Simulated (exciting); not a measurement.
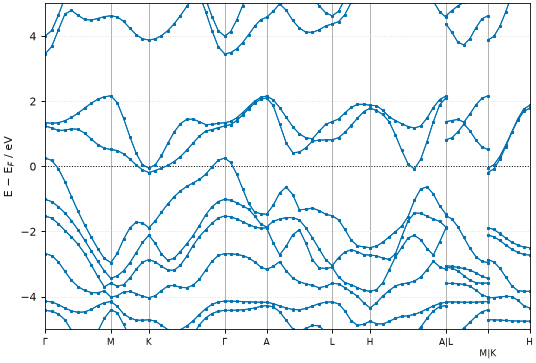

Band structure. Energies are counted from the Fermi level.

**What lattice type does the k path imply?**

A hexagonal (primitive) lattice: the path Γ–M–K–Γ–A–L–H–A|L–M|K–H runs through the special points of its Brillouin zone.

Structure: CdI2-type PtSe₂, space group P-3m1, 3 atoms in the cell; a = 3.724 Å, c = 5.062 Å (hexagonal axes).

Method: PW91 with TS dispersion, all-electron LAPW+lo, shipped species files, valence relativity iora*, spin-orbit coupling, no magnetisation, 4×4×3 k mesh, Gaussian smearing of 0.027 eV (exciting).

**Does this material conduct, going by its bands?**

A metal: bands cross the Fermi level along this path.

**Which levels at H lie nearest to the Fermi level?**

At H the nearest levels lie 2.50 eV below and 1.79 eV above the Fermi level.

The k mesh is coarse (spacing up to 0.49 Å⁻¹), so the values aren't converged. The bands overlap only a little at an even electron count, and semilocal functionals can close small gaps, so the real material need not be a metal. Bands are joined in order of energy, so crossings between the computed points show as kinks or gaps.

Cost: the exciting run behind this (3 atoms in its input) took 3.5 min of wall time on one thread of Intel Xeon 6975P-C (Granite Rapids). The host was shared with other jobs.
